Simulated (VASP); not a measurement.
# Neighbours in YCuAs₂, shell by shell

YCuAs₂ in the tetragonal space group P4/nmm, a = 3.846 Å and c = 9.573 Å. The picture shows the structure after relaxing cell and atoms with LDA in VASP.

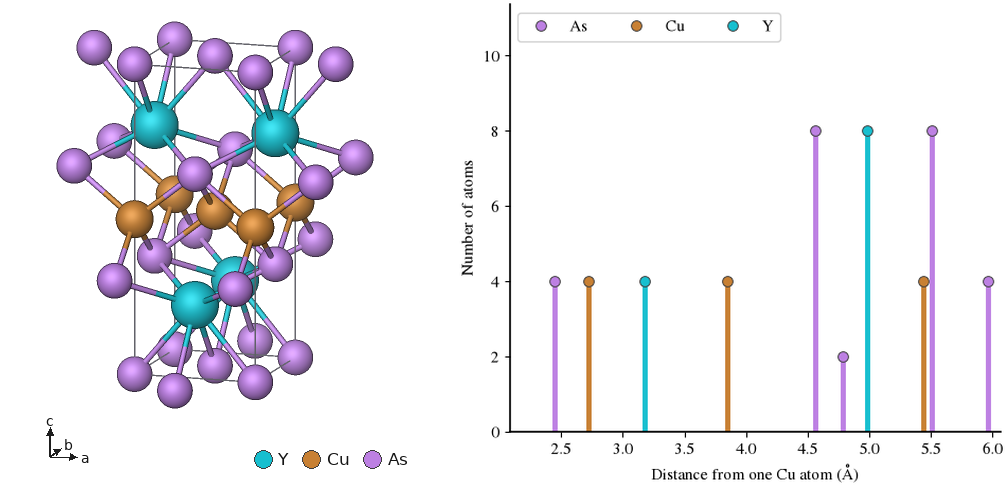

Counting outward from one Cu, the atoms come in shells: 4 As at 2.45 Å, 4 Cu at 2.72 Å, 4 Y at 3.17 Å and 4 Cu at 3.85 Å. These are the distances at which a pair distribution function of the crystal peaks. The nearest other Cu atoms lie 2.72 Å away, 1.11 times as far as the first shell.

```
distance (Å)  element  atoms
       2.451       As      4
       2.719       Cu      4
       3.173        Y      4
       3.846       Cu      4
       4.560       As      8
       4.786       As      2
       4.986        Y      8
       5.438       Cu      4
       5.505       As      8
       5.965       As      4
```

The run (VASP, cell relaxation, LDA, YCuAs2, 8 atoms, k-mesh 5×5×2, cutoff 390 eV) took 3 min on 4 MPI ranks of AMD EPYC 7R43 (Zen 3), shared host.
